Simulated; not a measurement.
# Single-point calculation of RbAu

- system: RbAu (2 atoms in the cell)
- method: DFT PBE, scalar-relativistic, plane waves, PAW, no spin polarisation

The structure derives from an entry of the Crystallography Open Database. It belongs to a series of runs on one base structure; here: volume 34.951 Å³/atom. Figures and captions count atoms from 1; the log counts them from 0 in places.

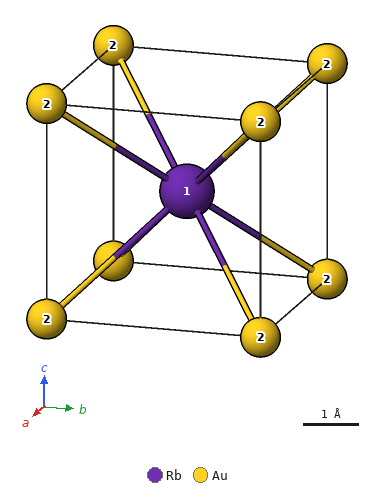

The structure as given in the input (ball-and-stick view of the cell of the calculation, seen slightly off an axis; atoms are numbered from 1 in the order of the input). Near neighbours in the crystal (not all of them lie inside the picture): Rb has 8 Au at 3.57 Å; Au has 8 Rb at 3.57 Å.

## The input
```yaml
crystal:
  lattice:
    - [4.1193768967, 0.0, 0.0]
    - [0.0, 4.1193768967, 0.0]
    - [0.0, 0.0, 4.1193768967]
  atoms:
    - { symbol: Rb, position: [0.5, 0.5, 0.5] }
    - { symbol: Au, position: [0.0, 0.0, 0.0] }
basis:
  ecutwfc: 420
  ecutrho_ratio: 4
kpoints:
  mp_grid: { grid: [8, 8, 8] }
hamiltonian:
  xc: pbe
scf:
  occupations: { method: gaussian, width: 0.05 }
output:
  forces: true
  stress: true
  eigenvalues: true
```

Run as:
```bash
dft run input.yaml --threads 8 --pin off --max-ram 15360MiB --backend cpu --events-out ev --progress --plain --runs-dir out
```

## What the program printed
```
Engine: dft, aarch64-unknown-linux-gnu
Pseudopotentials: kind: paw
Pseudopotential: Rb, paw, valence charge 9, recommended cutoff 420 eV (normal), Rb.paw
Pseudopotential: Au, paw, valence charge 19, recommended cutoff 420 eV (normal), Au.paw
Functional definition: PBE
  parameter kappa = 0.804
  parameter beta = 0.06672455060314922
  exchange = pbe_x(kappa = kappa, mu = beta*pi^2/3)
  correlation = pbe_c(beta = beta)
Crystal: 2 atoms, lattice volume = 69.903 Å³
Basis set: ecut = 420 eV, 1357 PW (Γ), exchange–correlation on 60×60×60 points (8 copies of the dense FFT grid, shifted against one another)
Bands: 18, of which v1, the nominal top of the filled ones, is band 14 counted from 1 (13 counted from 0)
Symmetry: 48 space group operations
Space group: Pm-3m (ITA 221), of the structure as read, at distance tolerance 4.1e-5 Å
k-points: 35 of 512
Non-local potential: Rb, projectors of the file, l = 0: 3, l = 1: 2, l = 2: 2
Non-local potential: Au, projectors of the file, l = 0: 3, l = 1: 2, l = 2: 2, l = 3: 1
PAW form: soft (Blöchl's): semilocal exchange-correlation on the pseudo side does not see the compensation charge
PAW one-centre angular grid: Rb, 110 points (default); XC on 64 Gauss nodes
PAW one-centre angular grid: Au, 590 points (default); XC on 64 Gauss nodes
Initial density: superposition of atomic densities (neutral atoms: chi_scale 0, normalization atom), corrected by the library's trained network
Initial wavefunctions: pseudopotential atomic-orbital guess
Functional: x = pbe(κ = 0.804, μ = 0.2195149727645171), c = pbe(β = 0.06672455060314922)
SCF iter   1: F=—  HF=-16417.208804 eV  |F-HF|=—  |Δ(HF+E_count)|=         —  Δρ=1.06e-3  dr2=1.36e-3  ethr=1.77e-3  ⟨swp⟩=5.8  Hψ=3258  notcnv=0
preconditioner: auto → Resta (q_TF=auto, 2.342 Å⁻¹)  ε∞=5.0  [insulator: Δε(μ)=0.284 eV  Ē_g=9.476 eV  σ=0.050 eV  W_gap=1.00  n_scr=18 (ndim 8)  ℏωp=18.8 eV  f_vac=0.020  D(μ)=0.00/eV (n_scr^D=0)  ε∞_Penn≈5.0]
SCF iter   2: F=—  HF=-16417.210442 eV  |F-HF|=—  |Δ(HF+E_count)|=   1.64e-3  Δρ=3.58e-4  dr2=4.60e-5  ethr=4.85e-6  ⟨swp⟩=3.0  Hψ=1567  notcnv=0
SCF iter   3: F=—  HF=-16417.210542 eV  |F-HF|=—  |Δ(HF+E_count)|=   9.95e-5  Δρ=1.72e-4  dr2=1.44e-5  ethr=1.64e-7  ⟨swp⟩=2.5  Hψ=1086  notcnv=0
SCF iter   4: F=—  HF=-16417.210599 eV  |F-HF|=—  |Δ(HF+E_count)|=   5.72e-5  Δρ=4.85e-5  dr2=2.19e-6  ethr=5.14e-8  ⟨swp⟩=2.0  Hψ=939  notcnv=0
SCF iter   5: F=—  HF=-16417.210603 eV  |F-HF|=—  |Δ(HF+E_count)|=   3.86e-6  Δρ=7.70e-6  dr2=1.03e-7  ethr=7.81e-9  ⟨swp⟩=2.0  Hψ=939  notcnv=0
SCF iter   6: F=-16417.210603 eV  HF=-16417.210603 eV  |F-HF|=1.54e-9  |Δ(HF+E_count)|=   2.84e-8  Δρ=1.55e-6  dr2=1.79e-9  ethr=3.57e-10  ⟨swp⟩=6.5  Hψ=2902  notcnv=0
SCF 1 converged in 6 iterations: F = -16417.210603 eV  dr2 = 1.79e-9
  greatest PAW one-centre occupation: 1.000 electrons in one spin orbital (limit 2), on the Au atom at site 1 (counted from 0), in its partial waves of l = 0
```

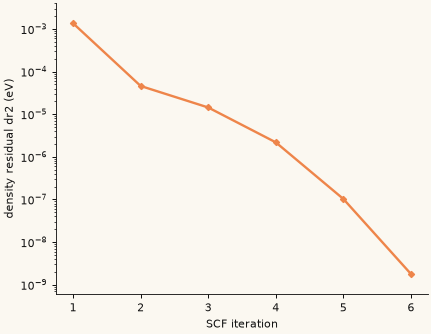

Convergence of the self-consistent field: density residual dr2 against the SCF iteration. The residual falls at every step.

```
SCF converged after 6 iterations
Free energy (F): -16417.210603 eV
Harris-Foulkes:  -16417.210603 eV  (|F-HF|=1.54e-9)
Internal energy: -16417.210603 eV  (E = F + TS)
E sigma→0 (E₀):  -16417.210603 eV
Entropy (-TS):   -0.000000 eV (-0.000 meV/atom)
Fermi energy:    7.263973 eV
--- Per-component energies (eV) ---
  E_band       = -492.562697
  E_kinetic    = 801.403830
  E_local      = -3491.433453  (includes V_loc(G=0)·N_el)
  E_nonlocal   = 246.346355
  E_hartree    = 1382.294453
  E_xc         = -359.059229
  E_vxc        = -412.411923  (∫ρ·V_xc dr)
  E_paw        = -12325.527036  (= ΣΔE_a)
  E_vpaw       = -401.059866  (= ΣTr[D̂ρ^β])
  E_aug_tail   = 0.001411  (compensation charges beyond the density's cutoff)
  E_ewald      = -2671.236935
  E_smearing   = -0.000000  (= −TS)
  E_closure    = -0.000000  (closes the sum)
  Σ components = -16417.210603   (vs F -16417.210603, Δ=0.00e0)
--- Forces (eV/Å), atoms counted from 1 ---
  atom   1  Rb    -0.00000000     0.00000000     0.00000000
  atom   2  Au    -0.00000000    -0.00000000     0.00000000
  max |Σ_I F_I| component: 1.15e-30 eV/Å
--- Stress (GPa, compression-positive) ---
        0.761364      -0.000000       0.000000
       -0.000000       0.761364       0.000000
        0.000000       0.000000       0.761364
  P = ⅓ Tr σ = 0.7614 GPa (7.614 kbar)
--- Band table (eV; the first three rows and the last of 35) ---
  k-point 0: bands = ["-96.8615", "-48.3165", "-48.3165", "-48.3165", "-19.9239", "-3.9051", "-3.9051", "-3.9051", "3.2640", "4.1374", "4.1374", "4.6213", "4.6213", "4.6213", "11.8174", "11.8174", "13.4227", "13.4227"]
  k-point 1: bands = ["-96.8615", "-48.3166", "-48.3165", "-48.3165", "-19.9208", "-3.9696", "-3.9013", "-3.9013", "3.4500", "4.1513", "4.1994", "4.6115", "4.6115", "4.6263", "11.2487", "11.8147", "13.1326", "13.1326"]
  k-point 2: bands = ["-96.8614", "-48.3169", "-48.3165", "-48.3165", "-19.9135", "-4.1187", "-3.8921", "-3.8921", "3.9198", "4.1853", "4.4079", "4.5884", "4.5884", "4.6386", "9.7599", "11.8077", "12.5970", "12.5970"]
  k-point 34: bands = ["-96.8614", "-48.3172", "-48.3172", "-48.3172", "-19.8650", "-4.1750", "-4.1750", "-4.1750", "4.4502", "4.4502", "4.4502", "4.8746", "4.8746", "7.1349", "8.8107", "8.8107", "8.8107", "15.2496"]
```

## Summary

| quantity | value |
| --- | --- |
| outcome | converged |
| space group (tolerance 0.01 Å) | Pm-3m (221) |
| electrons treated | 28 |
| free energy | −16417.2106 eV |
| Fermi energy | 7.264 eV |
| gap on the k-point mesh | 0.27 eV |
| pressure | 0.76 GPa |
| largest force (length of the vector) | under 0.001 eV/Å |
| hardware | 8 threads of Arm Neoverse V2, 24 GiB of memory available, shared host |
| peak memory | 0.37 GiB |

Spin–orbit coupling is left out, which matters for Au.

Time and hardware: the PBE single point behind this (2 atoms in its input) took 0.44 s (wall time) on 8 threads of Arm Neoverse V2. The machine was shared, and the program was a development build.
